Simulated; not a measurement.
# CHGaP (doublet): from Hartree-Fock to the top rungs at a displaced geometry (v2), cc-pVDZ

Aim: climb from Hartree-Fock through coupled cluster and multireference methods for CHGaP (doublet) at one geometry and basis, and see what each rung misses.

Computed with an electronic-structure code, Gaussian basis. Level: cc-pVDZ, core rule «outside noble gas», up to 20 orbitals frozen.

To be run: UHF; CCSD(T) on UHF; BCCD(T) on ROHF; CISD as a restricted active space (open shells left free, so some higher excitations enter); CCSDT(Q) on UHF; CASSCF and MRCISD+Q, 9 electrons in 9 orbitals; CASSCF and NEVPT2, 9 electrons in 9 orbitals.

31 further runs of the same task are left out: 19 that didn't finish, 12 set aside as unsound or not needed. Runs told in other sessions of the task aren't counted.

## (1) What is computed

The geometry is a PBE0/def2-TZVP stationary point (not a proven minimum) with its atoms shifted at random (size 0.100 Å). No spin-orbit coupling is included. The filled d shell of Ga may be among the frozen orbitals whatever the setting's name suggests.

4 atoms, charge 0, spin multiplicity 2.

Atoms are counted from 1 here; the program's logs count them from 0.

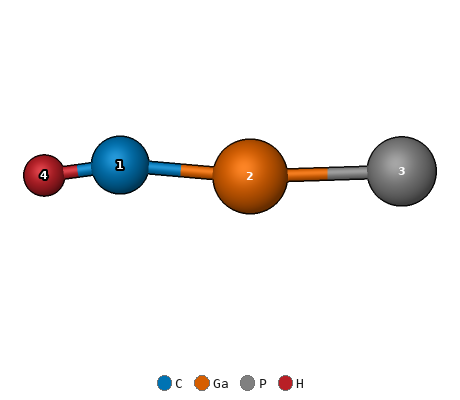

The geometry (carbon blue, gallium orange, phosphorus grey, hydrogen red); atoms are numbered from 1 in the order of the file.

In the tables R marks a restricted open-shell determinant and U an unrestricted one; 'frontier' is the active space of 9 electrons in 9 orbitals; energies count from the table's Hartree-Fock row.

## (2) UHF

in.yaml

```yaml
crystal:
  periodic: [false, false, false]
  atoms:
    - {symbol: C, position_ang: [0.064573, -0.071417, 1.183224]}
    - {symbol: Ga, position_ang: [-0.100338, -0.000448, -0.650309]}
    - {symbol: P, position_ang: [-0.023691, -0.039411, -2.786724]}
    - {symbol: H, position_ang: [0.059456, 0.111276, 2.253809]}
basis:
  gaussian: {orbitals: cc-pVDZ}
magnetization: {spin_polarized: true, initial_magnetization: 1}
hamiltonian: {xc: hf}
output: {orbitals: {seedname: orbitals}}
```

Command:

```
> dft run in.yaml --threads 1 --pin off --events-out ev --progress --plain --max-ram 2393MiB
```

Standard output:

```text
Functional definition: HF
  name "HF"
  cite "Fock, Z. Phys. 61, 126 (1930) doi:10.1007/BF01340294"
  parent pbe
  exchange = exact_x
  correlation = 0
693 factors; integrals over basis functions are off by at most 6.5e-4 eV
mean field evaluation 1: about -62643.5556 eV, gradient 1.1e1 eV
mean field evaluation 2: about -62643.5751 eV, gradient 1.1e1 eV
mean field evaluation 4: about -62645.1153 eV, gradient 5.5e0 eV
mean field evaluation 8: about -62645.6155 eV, gradient 1.0e0 eV
mean field evaluation 16: about -62648.3425 eV, gradient 1.1e-1 eV
mean field evaluation 32: about -62643.9695 eV, gradient 1.7e1 eV
mean field evaluation 64: about -62647.3569 eV, gradient 3.4e-1 eV
mean field evaluation 96: about -62648.3401 eV, gradient 1.2e-2 eV
mean field evaluation 128: about -62648.3364 eV, gradient 3.6e-3 eV
mean field evaluation 160: about -62648.3335 eV, gradient 1.7e-1 eV
mean field evaluation 192: about -62641.9324 eV, gradient 1.6e1 eV
mean field evaluation 224: about -62647.9963 eV, gradient 4.7e0 eV
mean field evaluation 256: about -62647.5263 eV, gradient 5.1e-1 eV
mean field evaluation 288: about -62646.6712 eV, gradient 7.9e0 eV
mean field evaluation 320: about -62645.8002 eV, gradient 2.4e0 eV
mean field evaluation 352: about -62647.5663 eV, gradient 4.5e-2 eV
mean field evaluation 384: about -62647.7990 eV, gradient 2.0e-4 eV
mean field evaluation 416: about -62638.5877 eV, gradient 1.9e1 eV
mean field evaluation 448: about -62633.1416 eV, gradient 1.9e1 eV
mean field -62648.34292493 eV, -2302.2841379192 hartree, gradient 7.8e-6 eV, S^2 1.778535; 5 other end points of the search recorded, 0 dependent functions left out
reference -62648.34292493 eV, -2302.2841379192 hartree; 27, 26 occupied and 37, 38 virtual orbitals, 693 factors
Total energy: -62648.34292493 eV, -2302.2841379192 hartree
```

It took 19 s on 1 thread of Arm Neoverse V1, shared host.

From the report: ⟨S²⟩ of the determinant 1.779 (pure doublet: 0.75). The determinant of HF (⟨S²⟩ 1.78) is far from a pure spin state, so its energy mixes those of several spin states; that is harmless only where they are near-degenerate.

## (3) CCSD(T) on UHF

Changes to in.yaml since step 2:

```diff
@@ -10,3 +10,2 @@
 magnetization: {spin_polarized: true, initial_magnetization: 1}
-hamiltonian: {xc: hf}
-output: {orbitals: {seedname: orbitals}}
+correlation: {method: ccsd_t, electrons: outside_noble_gas}
```

Same command.

Standard output, cut to the lines that bear on the results:

```text
Functional definition: HF
  name "HF"
  cite "Fock, Z. Phys. 61, 126 (1930) doi:10.1007/BF01340294"
  parent pbe
[...]
693 factors; integrals over basis functions are off by at most 6.5e-4 eV
[...]
mean field -62648.34292493 eV, -2302.2841379192 hartree, gradient 1.8e-6 eV, S^2 1.778533; 22 other end points of the search recorded, 0 dependent functions left out
determinant -62648.34292493 eV, -2302.2841379192 hartree, with singles and doubles -62655.52652049 eV, -2302.5481301868 hartree
determinant -62648.33600226 eV, -2302.2838835158 hartree, with singles and doubles -62655.51672322 eV, -2302.5477701437 hartree
determinant -62647.79897557 eV, -2302.2641481489 hartree, with singles and doubles -62655.22414972 eV, -2302.5370182659 hartree
determinant -62647.55835640 eV, -2302.2553055575 hartree, with singles and doubles -62654.89743281 eV, -2302.5250116411 hartree
[...]
determinant -62645.11674930 eV, -2302.1655781517 hartree, with singles and doubles -62653.22918023 eV, -2302.4637044895 hartree
determinant -62648.34292493 eV, -2302.2841379192 hartree, with singles and doubles -62655.53740137 eV, -2302.5485300517 hartree
determinant -62648.33600226 eV, -2302.2838835158 hartree, with singles and doubles -62655.52719045 eV, -2302.5481548074 hartree
determinant -62647.79897557 eV, -2302.2641481489 hartree, with singles and doubles -62655.26594990 eV, -2302.5385543942 hartree
20 core orbitals not correlated: weight in the atoms' cores, before any rotation towards them, 0.986 or more for the frozen orbitals, at most 0.010 for the correlated occupied ones
reference -62648.34292493 eV, -2302.2841379192 hartree; 7, 6 occupied and 37, 38 virtual orbitals, 693 factors
second order -6.07209901 eV of doubles, -0.00000000 eV of singles
cycle   1  -7.19447233 eV  change    4.1e-6 eV  update   6.4e-6
perturbative correction -0.31152796 eV, -0.0114484415 hartree
Total energy: -62655.84892522 eV, -2302.5599783421 hartree
```

Wall time 2 min (1 thread of Arm Neoverse V1, shared host).

From the report: ⟨S²⟩ of the determinant 1.779 (pure doublet: 0.75); correlation -7.5060 eV; T1 0.036; largest double amplitude 0.06. The determinant of CCSD(T) (⟨S²⟩ 1.78) is far from a pure spin state, so its energy mixes those of several spin states; high orders of coupled cluster remove much of that, low ones don't.

## (4) BCCD(T) on ROHF

Changes to in.yaml since step 3:

```diff
@@ -9,3 +9,3 @@
   gaussian: {orbitals: cc-pVDZ}
-magnetization: {spin_polarized: true, initial_magnetization: 1}
-correlation: {method: ccsd_t, electrons: outside_noble_gas}
+magnetization: {spin_polarized: false, initial_magnetization: 1}
+correlation: {method: bccd_t, electrons: outside_noble_gas}
```

Same command.

Standard output, cut to the lines that bear on the results:

```text
Functional definition: HF
  name "HF"
  cite "Fock, Z. Phys. 61, 126 (1930) doi:10.1007/BF01340294"
  parent pbe
[...]
693 factors; integrals over basis functions are off by at most 6.5e-4 eV
[...]
mean field -62646.36587849 eV, -2302.2114828028 hartree, gradient 2.9e-6 eV, S^2 0.750000; 21 other end points of the search recorded, 0 dependent functions left out
[...]
determinant -62646.36587849 eV, -2302.2114828028 hartree, with singles and doubles -62654.58189927 eV, -2302.5134159973 hartree
determinant -62646.26477207 eV, -2302.2077672101 hartree, with singles and doubles -62654.50149775 eV, -2302.5104612959 hartree
determinant -62645.95535152 eV, -2302.1963962145 hartree, with singles and doubles -62654.93475404 eV, -2302.5263831709 hartree
determinant -62645.95039332 eV, -2302.1962140044 hartree, with singles and doubles -62653.70506472 eV, -2302.4811929220 hartree
[...]
determinant -62645.95535152 eV, -2302.1963962145 hartree, with singles and doubles -62655.30479924 eV, -2302.5399820810 hartree
determinant -62644.90631171 eV, -2302.1578447129 hartree, with singles and doubles -62654.71103308 eV, -2302.5181615772 hartree
unrestricted determinant -62648.34292493 eV, -2302.2841379192 hartree, S^2 1.7785
20 core orbitals not correlated: weight in the atoms' cores, before any rotation towards them, 0.989 or more for the frozen orbitals, at most 0.006 for the correlated occupied ones
reference -62645.95535152 eV, -2302.1963962145 hartree; 7, 6 occupied and 37, 38 virtual orbitals, 693 factors
second order -7.59642765 eV of doubles, -0.06908580 eV of singles
cycle   1  -8.78390619 eV  change    5.7e-1 eV  update   2.7e-1
[...]
cycle  80  -9.53564216 eV  change   -1.3e-6 eV  update   6.4e-6
perturbative correction -0.34923347 eV, -0.0128340933 hartree
WARN: these amplitudes may be one of several solutions (largest doubles amplitude 0.06, level shift 0.60 eV)
Total energy: -62655.84022715 eV, -2302.5596586938 hartree
```

It took 2.5 min on 1 thread of Arm Neoverse V1, shared host.

From the report: correlation -9.8849 eV; largest double amplitude 0.06. The report flags that the cluster equations may have other roots.

## (5) CISD as a restricted active space (open shells left free, so some higher excitations enter)

Changes to in.yaml since step 4:

```diff
@@ -10,2 +10,2 @@
 magnetization: {spin_polarized: false, initial_magnetization: 1}
-correlation: {method: bccd_t, electrons: outside_noble_gas}
+correlation: {active_space: {ras: {orbitals: [6, 1, 37], electrons: 13, max_holes: 2, max_particles: 2}, fixed_orbitals: true}}
```

Same command.

Standard output, cut to the lines that bear on the results:

```text
Functional definition: HF
  name "HF"
  cite "Fock, Z. Phys. 61, 126 (1930) doi:10.1007/BF01340294"
  parent pbe
[...]
693 factors; integrals over basis functions are off by at most 6.5e-4 eV
[...]
mean field -62646.36587849 eV, -2302.2114828028 hartree, gradient 1.6e-6 eV, S^2 0.750000; 20 other end points of the search recorded, 0 dependent functions left out
reference -62646.36587849 eV, -2302.2114828028 hartree; 27, 26 occupied and 37, 38 virtual orbitals, 693 factors
state -62653.42691245 eV, -2302.4709710144 hartree
Total energy: -62653.42691245 eV, -2302.4709710144 hartree
```

Run time: 32 s. Hardware: 1 thread of Arm Neoverse V1, shared host.

From the report: 128,582 determinants.

## (6) CCSDT(Q) on UHF

Changes to in.yaml since step 5:

```diff
@@ -9,3 +9,3 @@
   gaussian: {orbitals: cc-pVDZ}
-magnetization: {spin_polarized: false, initial_magnetization: 1}
-correlation: {active_space: {ras: {orbitals: [6, 1, 37], electrons: 13, max_holes: 2, max_particles: 2}, fixed_orbitals: true}}
+magnetization: {spin_polarized: true, initial_magnetization: 1}
+correlation: {method: ccsdt_q, electrons: outside_noble_gas}
```

Same command.

Standard output, cut to the lines that bear on the results:

```text
Functional definition: HF
  name "HF"
  cite "Fock, Z. Phys. 61, 126 (1930) doi:10.1007/BF01340294"
  parent pbe
[...]
1214 factors; integrals over basis functions are off by at most 2.5e-7 eV
[...]
mean field -62648.34311905 eV, -2302.2841450529 hartree, gradient 1.4e-8 eV, S^2 1.778533; 22 other end points of the search recorded, 0 dependent functions left out
determinant -62648.34311905 eV, -2302.2841450529 hartree, with singles and doubles -62655.52672633 eV, -2302.5481377513 hartree
determinant -62648.33619665 eV, -2302.2838906595 hartree, with singles and doubles -62655.51693002 eV, -2302.5477777437 hartree
determinant -62647.79916870 eV, -2302.2641552463 hartree, with singles and doubles -62655.22435417 eV, -2302.5370257793 hartree
determinant -62647.55855298 eV, -2302.2553127818 hartree, with singles and doubles -62654.89764323 eV, -2302.5250193737 hartree
[...]
determinant -62648.34311905 eV, -2302.2841450529 hartree, with singles and doubles -62655.53760706 eV, -2302.5485376108 hartree
determinant -62648.33619665 eV, -2302.2838906595 hartree, with singles and doubles -62655.52739690 eV, -2302.5481623943 hartree
determinant -62647.79916870 eV, -2302.2641552463 hartree, with singles and doubles -62655.26615427 eV, -2302.5385619048 hartree
20 core orbitals not correlated: weight in the atoms' cores, before any rotation towards them, 0.986 or more for the frozen orbitals, at most 0.010 for the correlated occupied ones
reference -62648.34311905 eV, -2302.2841450529 hartree; 7, 6 occupied and 37, 38 virtual orbitals, 1214 factors
second order -6.07211820 eV of doubles, -0.00000000 eV of singles
cycle   1  -6.79110055 eV  change   -7.2e-1 eV  update   1.1e-1
[...]
cycle  57  -7.60748746 eV  change   -6.3e-7 eV  update   1.2e-6
perturbative correction -0.05415877 eV, -0.0019902979 hartree
Total energy: -62656.00476527 eV, -2302.5657053584 hartree
```

Wall time 8.8 min (1 thread of Arm Neoverse V1, shared host); peak memory 0.82 GiB.

From the report: ⟨S²⟩ of the determinant 1.779 (pure doublet: 0.75); correlation -7.6616 eV; T1 0.052; largest double amplitude 0.15. The determinant of CCSDT(Q) (⟨S²⟩ 1.78) is far from a pure spin state, so its energy mixes those of several spin states; high orders of coupled cluster remove much of that, low ones don't.

## (7) CASSCF and MRCISD+Q, 9 electrons in 9 orbitals

Changes to in.yaml since step 6:

```diff
@@ -9,3 +9,3 @@
   gaussian: {orbitals: cc-pVDZ}
-magnetization: {spin_polarized: true, initial_magnetization: 1}
-correlation: {method: ccsdt_q, electrons: outside_noble_gas}
+magnetization: {spin_polarized: false, initial_magnetization: 1}
+correlation: {method: fic_mrcisd_q, electrons: outside_noble_gas, active_space: {window: {electrons: 9, orbitals: 9}}}
```

Launched as before.

Standard output, cut to the lines that bear on the results:

```text
Functional definition: HF
  name "HF"
  cite "Fock, Z. Phys. 61, 126 (1930) doi:10.1007/BF01340294"
  parent pbe
[...]
693 factors; integrals over basis functions are off by at most 6.5e-4 eV
[...]
mean field -62646.36587849 eV, -2302.2114828028 hartree, gradient 1.6e-6 eV, S^2 0.750000; 20 other end points of the search recorded, 0 dependent functions left out
reference -62646.36587849 eV, -2302.2114828028 hartree; 27, 26 occupied and 37, 38 virtual orbitals, 693 factors
state -62649.59167691 eV, -2302.3300287081 hartree
contracted CI cycle   1: correlation 0.00000000 eV, 0.0000000000 hartree, residual 1.85e1 eV
contracted CI cycle   2: correlation -5.53773911 eV, -0.2035081586 hartree, residual 3.26e0 eV
contracted CI cycle   3: correlation -5.72479074 eV, -0.2103821792 hartree, residual 7.23e-1 eV
contracted CI cycle   4: correlation -5.73415163 eV, -0.2107261856 hartree, residual 2.11e-1 eV
contracted CI cycle   5: correlation -5.73491596 eV, -0.2107542742 hartree, residual 6.46e-2 eV
contracted CI cycle   6: correlation -5.73498657 eV, -0.2107568692 hartree, residual 1.93e-2 eV
contracted CI cycle   7: correlation -5.73499287 eV, -0.2107571006 hartree, residual 5.63e-3 eV
contracted CI cycle   8: correlation -5.73499339 eV, -0.2107571196 hartree, residual 1.67e-3 eV
state -62649.59167691 eV, -2302.3300287081 hartree; corrected -62655.95753894 eV, -2302.5639698228 hartree
Total energy: -62655.95753894 eV, -2302.5639698228 hartree
```

Run time: 55 s. Hardware: 1 thread of Arm Neoverse V1, shared host; peak memory 0.49 GiB.

From the report: 15,876 determinants; active occupations 1.98, 1.96, 1.90, 1.44, 1.03, 0.55, 0.07, 0.05, 0.02.

## (8) CASSCF and NEVPT2, 9 electrons in 9 orbitals

Changes to in.yaml since step 7:

```diff
@@ -10,2 +10,2 @@
 magnetization: {spin_polarized: false, initial_magnetization: 1}
-correlation: {method: fic_mrcisd_q, electrons: outside_noble_gas, active_space: {window: {electrons: 9, orbitals: 9}}}
+correlation: {method: sc_nevpt2, electrons: outside_noble_gas, active_space: {window: {electrons: 9, orbitals: 9}}}
```

Same command.

Standard output, cut to the lines that bear on the results:

```text
Functional definition: HF
  name "HF"
  cite "Fock, Z. Phys. 61, 126 (1930) doi:10.1007/BF01340294"
  parent pbe
[...]
693 factors; integrals over basis functions are off by at most 6.5e-4 eV
[...]
mean field -62646.36587849 eV, -2302.2114828028 hartree, gradient 1.6e-6 eV, S^2 0.750000; 20 other end points of the search recorded, 0 dependent functions left out
reference -62646.36587849 eV, -2302.2114828028 hartree; 27, 26 occupied and 37, 38 virtual orbitals, 693 factors
state -62649.59167691 eV, -2302.3300287081 hartree
state -62649.59167691 eV, -2302.3300287081 hartree; corrected -62654.81824233 eV, -2302.5221014447 hartree
Total energy: -62654.81824233 eV, -2302.5221014447 hartree
```

Run time: 50 s. Hardware: 1 thread of Arm Neoverse V1, shared host.

From the report: 15,876 determinants; active occupations 1.98, 1.96, 1.90, 1.44, 1.03, 0.55, 0.07, 0.05, 0.02.

## (9) All levels against the top one

No level here is safe as a reference; UCCSDT(Q) serves as a yardstick only. Rows without a time are mean-field rows or come out of runs for another level: lower rungs of the coupled-cluster runs, CASSCF and MRCISD of the multireference runs, or the Hartree-Fock search.

Differences are taken before rounding.

```
           method  energy from the lowest UHF (kcal/mol)  from UCCSDT(Q) (kcal/mol)     time
              UHF                                   0.00                    +176.69         
             UMP2                                -140.03                     +36.66         
            UCCSD                                -165.91                     +10.78         
         UCCSD(T)                                -173.09                      +3.59    2 min
          BCCD(T)                                -172.89                      +3.79  2.5 min
           UCCSDT                                -175.44                      +1.25         
        UCCSDT(Q)                                -176.69                          0  8.8 min
  CASSCF frontier                                 -28.80                    +147.89         
  NEVPT2 frontier                                -149.32                     +27.36     50 s
  MRCISD frontier                                -161.05                     +15.64         
MRCISD+Q frontier                                -175.60                      +1.09     55 s
```

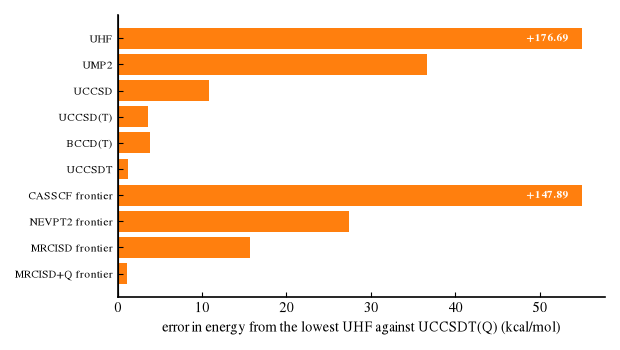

Deviations from UCCSDT(Q), method by method. Bars with a number in them are cut short.

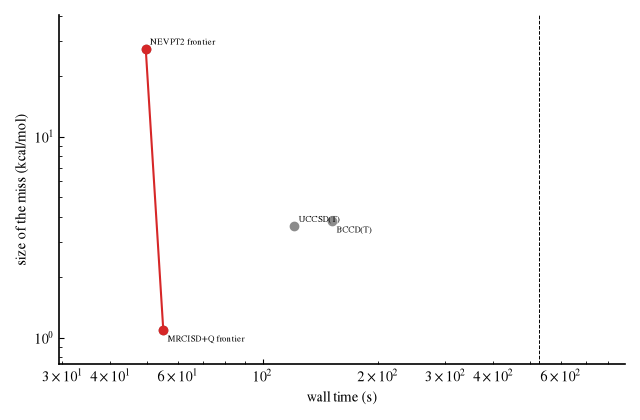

Miss against cost. Red marks the levels that no quicker level drawn beats (of those quicker than the yardstick), and the dashed line is the time of UCCSDT(Q). Times are from a shared host.

Not comparable, so not listed: CISD as a restricted active space (open shells left free, so some higher excitations enter) (they don't share determinant, frozen orbitals or solution with the rows shown, or repeat one).

The program flags BCCD(T) as in doubt (see the logs), so those rows may rest on another solution.

## (10) Results

```
                        quantity            value
   UCCSDT(Q) from the UHF energy       -7.6618 eV
             UMP2 from UCCSDT(Q)  +36.66 kcal/mol
         UCCSD(T) from UCCSDT(Q)   +3.59 kcal/mol
  NEVPT2 frontier from UCCSDT(Q)  +27.36 kcal/mol
MRCISD+Q frontier from UCCSDT(Q)   +1.09 kcal/mol
```

In words: UCCSD(T) lands +3.59 kcal/mol from the yardstick (2.0 % of the correlation energy). Warnings: spin contamination.
